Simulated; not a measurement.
**CHN with CH3I: structure and interaction energy**

How do CHN and CH3I sit together, how strongly do they interact, and which methods get it right?

Method: PBE0-D4 structure, single points in def2-TZVPPD; program: unnamed code, Gaussian basis.

Levels: PBE-D4, revPBE-D4, BLYP-D4, r2SCAN-D4, B97M-V, PBE0-D4, B3LYP-D4, HSE06-D4, wB97X-V, wB97M-V, B2PLYP, Hartree-Fock, MP2, CCSD, CCSD(T). The reference is CCSD(T) extrapolated to the basis limit. For elements past Ar these valence bases correlate outer-core shells poorly, so that limit is rough.

Correlated methods freeze the cores. Filled d shells of the heavier atoms are correlated. Core potentials replace the inner electrons past krypton, and spin-orbit coupling is left out. B3LYP uses VWN-RPA correlation. B2PLYP carries no dispersion term here.

176 further runs of the same task are left out: 176 set aside as unsound or not needed. Runs told in other sessions of the task aren't counted.

## (1) Where the work starts

The pair, from a GFN2-xTB docking trial: 8 atoms, charge 0, spin multiplicity 1.

Atoms are counted from 1 here; the program's logs count them from 0.

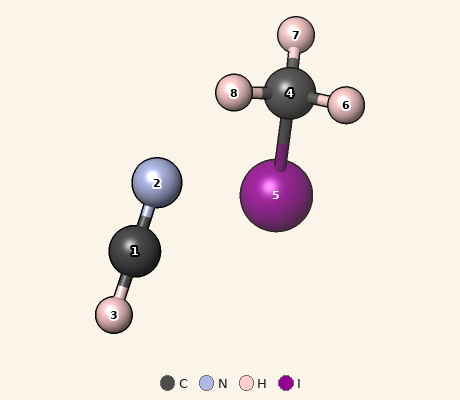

Start geometry, drawn with carbon dark grey, nitrogen light blue, hydrogen pink, iodine purple; atoms are numbered from 1 in the order of the file.

As a file:

```xyz
8
charge 0, multiplicity 1
C    -0.12620    0.13490   -2.52070
N     0.60320   -0.26440   -1.74400
H    -0.79890    0.50270   -3.25020
C     0.28670   -0.12480    1.52120
I    -1.80020    0.32600    1.35920
H     0.81750    0.81040    1.64440
H     0.42780   -0.76530    2.38270
H     0.59000   -0.61950    0.60730
```

Atoms 1 to 3 are fragment A (CHN), the rest fragment B (CH3I).

## (2) A first relaxation in a small basis

pre/in.yaml reads:

```yaml
crystal:
  periodic: [false, false, false]
  atoms:
    - {symbol: C, position_ang: [-0.126200, 0.134900, -2.520700]}
    - {symbol: N, position_ang: [0.603200, -0.264400, -1.744000]}
    - {symbol: H, position_ang: [-0.798900, 0.502700, -3.250200]}
    - {symbol: C, position_ang: [0.286700, -0.124800, 1.521200]}
    - {symbol: I, position_ang: [-1.800200, 0.326000, 1.359200]}
    - {symbol: H, position_ang: [0.817500, 0.810400, 1.644400]}
    - {symbol: H, position_ang: [0.427800, -0.765300, 2.382700]}
    - {symbol: H, position_ang: [0.590000, -0.619500, 0.607300]}
basis:
  gaussian: {orbitals: def2-SVP}
hamiltonian: {xc: pbe, dispersion: d4}
relax: {f_tol: 0.03, max_steps: 250}
```

On the command line:

```console
> dft run in.yaml --threads 4 --pin off --events-out ev --progress --plain --max-ram 9574MiB
```

The program printed (excerpt; [...] marks lines left out):

```text
Functional definition: PBE
  name "PBE"
  cite "Perdew, Burke & Ernzerhof, Phys. Rev. Lett. 77, 3865 (1996) doi:10.1103/PhysRevLett.77.3865"
  parent pbe
[...]
1036 factors; their error is unknown
[...]
mean field -11721.06831263 eV, -430.7413156638 hartree, gradient 3.9e-5 eV, S^2 0.000000; 0 other end points of the search recorded, 0 dependent functions left out
[...]
reference -11721.06834559 eV, -430.7413168751 hartree; 24, 24 occupied and 64, 64 virtual orbitals, 1036 factors
relax step   1: F+E_penalty+E_count = -11721.19792059 eV  Δ(F+E_penalty+E_count) = +0.000e0 eV  max|allowed force component| = 2.463e0 eV/Å  Δτ_max = 0.0000 Å  (25 SCF iters, accepted)
[...]
Atom 0 at    -0.124065     0.010081    -2.292530 Å, force    -0.000446     0.001682    -0.000116 eV/Å
Atom 1 at     0.925505    -0.348950    -1.927351 Å, force    -0.013488     0.004425    -0.006205 eV/Å
Atom 2 at    -1.101678     0.345546    -2.630612 Å, force     0.014823    -0.007014     0.007371 eV/Å
Atom 3 at     0.281236    -0.070130     1.417867 Å, force     0.000719     0.004111     0.014940 eV/Å
Atom 4 at    -1.743432     0.555928     0.969461 Å, force     0.000567    -0.000513    -0.006166 eV/Å
Atom 5 at     0.765306     0.758015     1.962820 Å, force     0.001339    -0.007864    -0.002111 eV/Å
Atom 6 at     0.212072    -0.975583     2.044317 Å, force     0.003733     0.003931    -0.005439 eV/Å
Atom 7 at     0.784956    -0.274906     0.455929 Å, force    -0.007247     0.001242    -0.002274 eV/Å
Dipole moment:    -0.197718     0.077858    -0.117563 e Å
```

Run time: 8.6 s. Hardware: 4 threads of Arm Neoverse V2, shared host.

The steps of the relaxation: (the energy doesn't fall at every step)

```tsv
step	energy from step 1 (eV)	largest force component (eV/Å)
1	0.0000	2.4634
2	-0.0976	0.7530
3	-0.1041	0.3701
4	-0.1091	0.3057
5	-0.1149	0.3016
6	-0.1178	0.7554
7	-0.1286	0.0938
8	-0.1291	0.0677
9	-0.1306	0.0613
10	-0.1281	0.6464
11	-0.1317	0.0242
12	-0.1317	0.2155
13	-0.1321	0.0149
```

Close pairs (by a distance rule), those that changed most:

```tsv
bond	before (Å)	after (Å)	change (Å)
C1–N2	1.138	1.168	+0.030
C1–H3	1.058	1.087	+0.029
C4–I5	2.141	2.166	+0.025
C4–H8	1.083	1.105	+0.022
C4–H6	1.082	1.103	+0.021
C4–H7	1.083	1.103	+0.020
```

## (3) Relaxation at PBE0-D4

relax/in.yaml reads:

```yaml
crystal:
  periodic: [false, false, false]
  atoms:
    - {symbol: C, position_ang: [-0.124065, 0.010081, -2.292530]}
    - {symbol: N, position_ang: [0.925505, -0.348950, -1.927351]}
    - {symbol: H, position_ang: [-1.101678, 0.345546, -2.630612]}
    - {symbol: C, position_ang: [0.281236, -0.070130, 1.417867]}
    - {symbol: I, position_ang: [-1.743432, 0.555928, 0.969461]}
    - {symbol: H, position_ang: [0.765306, 0.758015, 1.962820]}
    - {symbol: H, position_ang: [0.212072, -0.975583, 2.044317]}
    - {symbol: H, position_ang: [0.784956, -0.274906, 0.455929]}
basis:
  gaussian: {orbitals: def2-TZVP}
hamiltonian: {xc: pbe0, dispersion: d4}
relax: {f_tol: 0.005, max_steps: 200}
```

On the command line:

```console
> dft run in.yaml --threads 4 --pin off --events-out ev --progress --plain --max-ram 9574MiB
```

The program printed (excerpt; [...] marks lines left out):

```text
Functional definition: PBE0
  name "PBE0"
  cite "Adamo & Barone, J. Chem. Phys. 110, 6158 (1999) doi:10.1063/1.478522"
[... 2 set-up lines as earlier in the session ...]
[...]
1109 factors; their error is unknown
[...]
mean field -11726.50271553 eV, -430.9410262868 hartree, gradient 1.1e-5 eV, S^2 0.000000; 0 other end points of the search recorded, 0 dependent functions left out
[...]
Atom 4 at    -1.722763     0.569375     0.978335 Å, force    -0.000767     0.000431     0.000398 eV/Å
Atom 5 at     0.742849     0.740238     1.970257 Å, force    -0.000562    -0.000657    -0.000064 eV/Å
Atom 6 at     0.189387    -0.964241     2.019348 Å, force     0.000050     0.000641    -0.000591 eV/Å
Atom 7 at     0.762861    -0.251897     0.473418 Å, force    -0.000084     0.000042     0.001193 eV/Å
Dipole moment:    -0.223390     0.075718    -0.033193 e Å
```

It took 17 s on 4 threads of Arm Neoverse V2, shared host.

Step by step: (the energy doesn't fall at every step)

```tsv
step	energy from step 1 (eV)	largest force component (eV/Å)
1	0.0000	2.3108
2	-0.0507	0.9105
3	-0.0614	0.6077
4	-0.0548	0.6364
5	-0.0644	0.1808
6	-0.0648	0.0062
7	-0.0648	0.0016
8	-0.0648	0.0058
9	-0.0648	0.0037
```

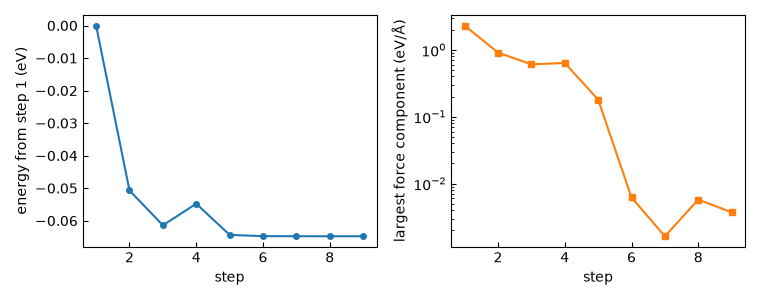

Energy and force, step by step.

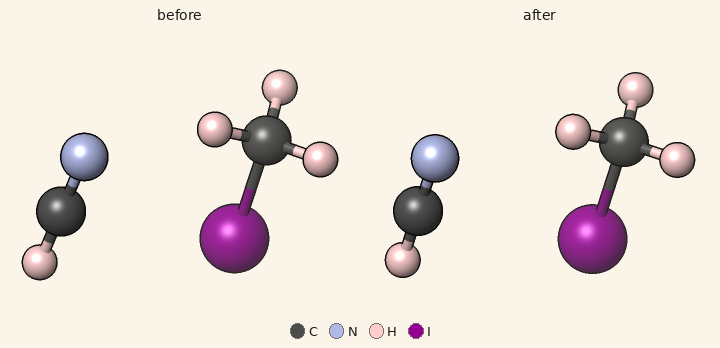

The geometry before (left) and after (right).

Close pairs (by a distance rule), those that changed most:

```tsv
bond	before (Å)	after (Å)	change (Å)
C4–I5	2.166	2.130	-0.036
C1–N2	1.168	1.146	-0.022
C1–H3	1.087	1.069	-0.019
C4–H8	1.105	1.086	-0.019
C4–H6	1.103	1.085	-0.018
C4–H7	1.103	1.085	-0.018
```

The shortest distance between the fragments is N2–H8, 2.54 Å; measured against covalent radii the tightest is C1–I5, 3.70 Å.

Counterpoise needs three runs a level at this geometry: the pair (ab), and each fragment in the basis of the whole pair, with ghost atoms in place of the other (a, b).

## (4) PBE-D4/def2-TZVPPD

ab/in.yaml reads:

```yaml
crystal:
  periodic: [false, false, false]
  atoms:
    - {symbol: C, position_ang: [-0.101952, -0.002664, -2.295437]}
    - {symbol: N, position_ang: [0.962814, -0.349725, -2.051999]}
    - {symbol: H, position_ang: [-1.096680, 0.321662, -2.513335]}
    - {symbol: C, position_ang: [0.263384, -0.062748, 1.419314]}
    - {symbol: I, position_ang: [-1.722763, 0.569375, 0.978335]}
    - {symbol: H, position_ang: [0.742849, 0.740238, 1.970257]}
    - {symbol: H, position_ang: [0.189387, -0.964241, 2.019348]}
    - {symbol: H, position_ang: [0.762861, -0.251897, 0.473418]}
basis:
  gaussian: {orbitals: "def2-TZVPPD.json"}
hamiltonian: {xc: pbe, dispersion: d4}
```

a/in.yaml reads:

```yaml
crystal:
  periodic: [false, false, false]
  atoms:
    - {symbol: C, position_ang: [-0.101952, -0.002664, -2.295437]}
    - {symbol: N, position_ang: [0.962814, -0.349725, -2.051999]}
    - {symbol: H, position_ang: [-1.096680, 0.321662, -2.513335]}
basis:
  gaussian:
    orbitals: "def2-TZVPPD.json"
    ghost_atoms:
      - {symbol: C, position_ang: [0.263384, -0.062748, 1.419314]}
      - {symbol: I, position_ang: [-1.722763, 0.569375, 0.978335]}
      - {symbol: H, position_ang: [0.742849, 0.740238, 1.970257]}
      - {symbol: H, position_ang: [0.189387, -0.964241, 2.019348]}
      - {symbol: H, position_ang: [0.762861, -0.251897, 0.473418]}
hamiltonian: {xc: pbe, dispersion: d4}
```

b/in.yaml reads:

```yaml
crystal:
  periodic: [false, false, false]
  atoms:
    - {symbol: C, position_ang: [0.263384, -0.062748, 1.419314]}
    - {symbol: I, position_ang: [-1.722763, 0.569375, 0.978335]}
    - {symbol: H, position_ang: [0.742849, 0.740238, 1.970257]}
    - {symbol: H, position_ang: [0.189387, -0.964241, 2.019348]}
    - {symbol: H, position_ang: [0.762861, -0.251897, 0.473418]}
basis:
  gaussian:
    orbitals: "def2-TZVPPD.json"
    ghost_atoms:
      - {symbol: C, position_ang: [-0.101952, -0.002664, -2.295437]}
      - {symbol: N, position_ang: [0.962814, -0.349725, -2.051999]}
      - {symbol: H, position_ang: [-1.096680, 0.321662, -2.513335]}
hamiltonian: {xc: pbe, dispersion: d4}
```

The basis file named in the input lies beside it (Basis Set Exchange, JSON).

Each run has its own folder and the same command.

On the command line:

```console
> dft run in.yaml --threads 4 --pin off --events-out ev --progress --plain --max-ram 9574MiB
```

Log of ab (excerpt; [...] marks lines left out):

```text
[... 4 set-up lines as earlier in the session ...]
[...]
1177 factors; their error is unknown
[...]
mean field -11725.74763559 eV, -430.9132776107 hartree, gradient 7.3e-5 eV, S^2 0.000000; 0 other end points of the search recorded, 0 dependent functions left out
reference -11725.74768862 eV, -430.9132795595 hartree; 24, 24 occupied and 214, 214 virtual orbitals, 1177 factors
Total energy: -11725.88526806 eV, -430.9183355108 hartree
```

a printed (excerpt; [...] marks lines left out):

```text
[... 4 set-up lines as earlier in the session ...]
[...]
1062 factors; their error is unknown
[...]
mean field -2540.11798878 eV, -93.3476143340 hartree, gradient 4.7e-5 eV, S^2 0.000000; 0 other end points of the search recorded, 0 dependent functions left out
reference -2540.11802350 eV, -93.3476156098 hartree; 7, 7 occupied and 231, 231 virtual orbitals, 1062 factors
Total energy: -2540.13654999 eV, -93.3482964457 hartree
```

Log of b (excerpt; [...] marks lines left out):

```text
[... 4 set-up lines as earlier in the session ...]
[...]
1150 factors; their error is unknown
[...]
mean field -9185.53528543 eV, -337.5621955600 hartree, gradient 4.9e-5 eV, S^2 0.000000; 0 other end points of the search recorded, 0 dependent functions left out
reference -9185.53533612 eV, -337.5621974229 hartree; 17, 17 occupied and 221, 221 virtual orbitals, 1150 factors
Total energy: -9185.59972375 eV, -337.5645636247 hartree
```

Times: 1.5 s (ab), 0.9 s (a), 1.2 s (b) on 4 threads of Arm Neoverse V2, shared host.

Interaction energy, ab − a − b: -149 meV.

## (5) r2SCAN-D4/def2-TZVPPD

Each input of step 4 (ab, a, b) changes in the same lines:

```diff
-hamiltonian: {xc: pbe, dispersion: d4}
+hamiltonian: {xc: r2scan, dispersion: d4}
```

The same command starts each run, in its folder.

On the command line:

```console
> dft run in.yaml --threads 4 --pin off --events-out ev --progress --plain --max-ram 9574MiB
```

Log of ab (excerpt; [...] marks lines left out):

```text
Functional definition: r2SCAN
  name "r2SCAN"
  cite "Furness, Kaplan, Ning, Perdew & Sun, J. Phys. Chem. Lett. 11, 8208 (2020) doi:10.1021/acs.jpclett.0c02405"
  cite "Furness, Kaplan, Ning, Perdew & Sun, J. Phys. Chem. Lett. 11, 9248 (2020) doi:10.1021/acs.jpclett.0c03077"
  parent r2scan
[...]
1177 factors; their error is unknown
[...]
mean field -11731.68654123 eV, -431.1315283675 hartree, gradient 3.0e-5 eV, S^2 0.000000; 0 other end points of the search recorded, 0 dependent functions left out
reference -11731.68655546 eV, -431.1315288902 hartree; 24, 24 occupied and 214, 214 virtual orbitals, 1177 factors
Total energy: -11731.72249143 eV, -431.1328495131 hartree
```

Log of a (excerpt; [...] marks lines left out):

```text
[... 5 set-up lines as earlier in the session ...]
[...]
1062 factors; their error is unknown
[...]
mean field -2541.67485898 eV, -93.4048282584 hartree, gradient 4.9e-5 eV, S^2 0.000000; 0 other end points of the search recorded, 0 dependent functions left out
reference -2541.67486930 eV, -93.4048286377 hartree; 7, 7 occupied and 231, 231 virtual orbitals, 1062 factors
Total energy: -2541.67904823 eV, -93.4049822104 hartree
```

Log of b (excerpt; [...] marks lines left out):

```text
[... 5 set-up lines as earlier in the session ...]
[...]
1150 factors; their error is unknown
[...]
mean field -9189.89608229 eV, -337.7224518889 hartree, gradient 2.9e-5 eV, S^2 0.000000; 0 other end points of the search recorded, 0 dependent functions left out
reference -9189.89609582 eV, -337.7224523863 hartree; 17, 17 occupied and 221, 221 virtual orbitals, 1150 factors
Total energy: -9189.90975376 eV, -337.7229543063 hartree
```

Wall times: 2.9 s (ab), 1.6 s (a), 2.3 s (b) on 4 threads of Arm Neoverse V2, shared host.

Interaction energy, ab − a − b: -134 meV.

## (6) PBE0-D4/def2-TZVPPD

ab/in.yaml: that of step 5 with these lines changed.

```diff
@@ -13,2 +13,3 @@
   gaussian: {orbitals: "def2-TZVPPD.json"}
-hamiltonian: {xc: r2scan, dispersion: d4}
+hamiltonian: {xc: pbe0, dispersion: d4}
+output: {orbitals: {seedname: orbitals}}
```

a/in.yaml: that of step 5 with these lines changed.

```diff
@@ -15,2 +15,2 @@
       - {symbol: H, position_ang: [0.762861, -0.251897, 0.473418]}
-hamiltonian: {xc: r2scan, dispersion: d4}
+hamiltonian: {xc: pbe0, dispersion: d4}
```

b/in.yaml: that of step 5 with these lines changed.

```diff
@@ -15,2 +15,2 @@
       - {symbol: H, position_ang: [-1.096680, 0.321662, -2.513335]}
-hamiltonian: {xc: r2scan, dispersion: d4}
+hamiltonian: {xc: pbe0, dispersion: d4}
```

Each run has its own folder and the same command.

On the command line:

```console
> dft run in.yaml --threads 4 --pin off --events-out ev --progress --plain --max-ram 9574MiB
```

ab printed (excerpt; [...] marks lines left out):

```text
[... 5 set-up lines as earlier in the session ...]
[...]
1222 factors; their error is unknown
[...]
mean field -11726.62290184 eV, -430.9454430521 hartree, gradient 2.8e-5 eV, S^2 0.000000; 0 other end points of the search recorded, 0 dependent functions left out
reference -11726.62293868 eV, -430.9454444061 hartree; 24, 24 occupied and 214, 214 virtual orbitals, 1222 factors
Total energy: -11726.74223373 eV, -430.9498284182 hartree
```

Output in a (excerpt; [...] marks lines left out):

```text
[... 5 set-up lines as earlier in the session ...]
[...]
1062 factors; their error is unknown
[...]
mean field -2540.07530801 eV, -93.3460458445 hartree, gradient 2.6e-5 eV, S^2 0.000000; 0 other end points of the search recorded, 0 dependent functions left out
reference -2540.07533315 eV, -93.3460467682 hartree; 7, 7 occupied and 231, 231 virtual orbitals, 1062 factors
Total energy: -2540.09034961 eV, -93.3465986130 hartree
```

Log of b (excerpt; [...] marks lines left out):

```text
[... 5 set-up lines as earlier in the session ...]
[...]
1195 factors; their error is unknown
[...]
mean field -9186.45330629 eV, -337.5959322043 hartree, gradient 6.4e-5 eV, S^2 0.000000; 0 other end points of the search recorded, 0 dependent functions left out
reference -9186.45334016 eV, -337.5959334490 hartree; 17, 17 occupied and 221, 221 virtual orbitals, 1195 factors
Total energy: -9186.50664663 eV, -337.5978924257 hartree
```

They took 1.9 s (ab), 1.1 s (a), 1.4 s (b) on 4 threads of Arm Neoverse V2, shared host; peak memory 0.51 GiB.

Interaction energy, ab − a − b: -145 meV.

Fields of ab:

Orbitals, density, ELF and potential are computed afterwards from the orbital file.

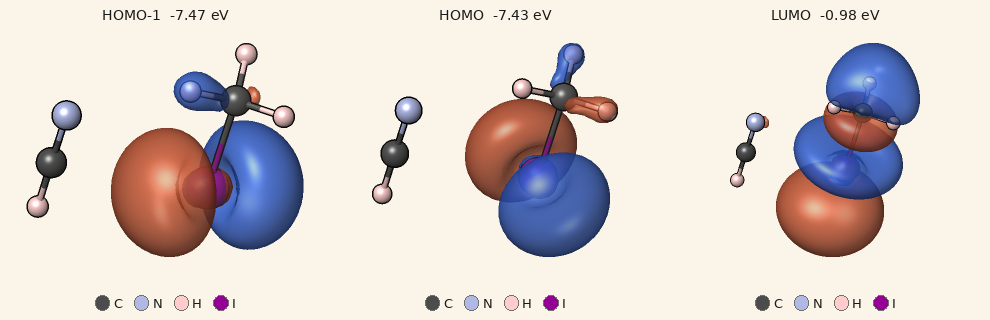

PBE0-D4/def2-TZVPPD orbitals near the gap, drawn at the value that encloses 70 % of each; the two colours are the two signs.

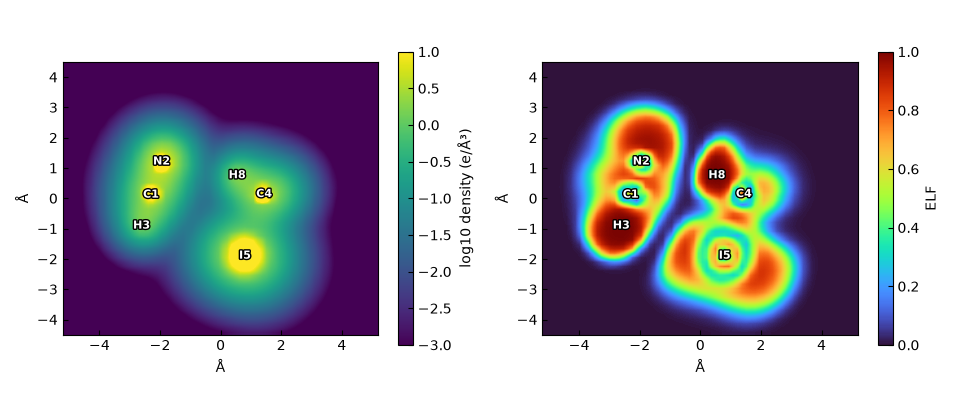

Density (left) and ELF (right) in a plane through or near 6 of the atoms.

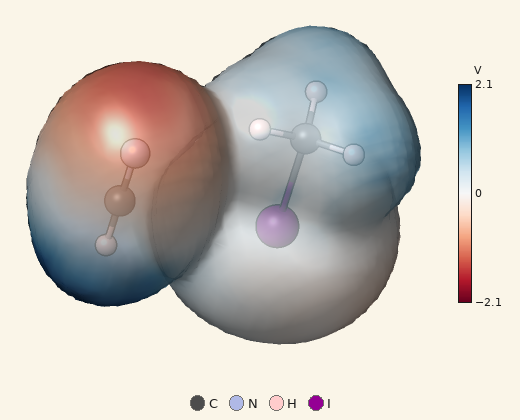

Electrostatic potential on the surface of density 0.002 e/bohr³; red is low, blue high. It runs from -1.26 V near N2 to 2.10 V near H3.

(Part 1 of 4 ends here.)
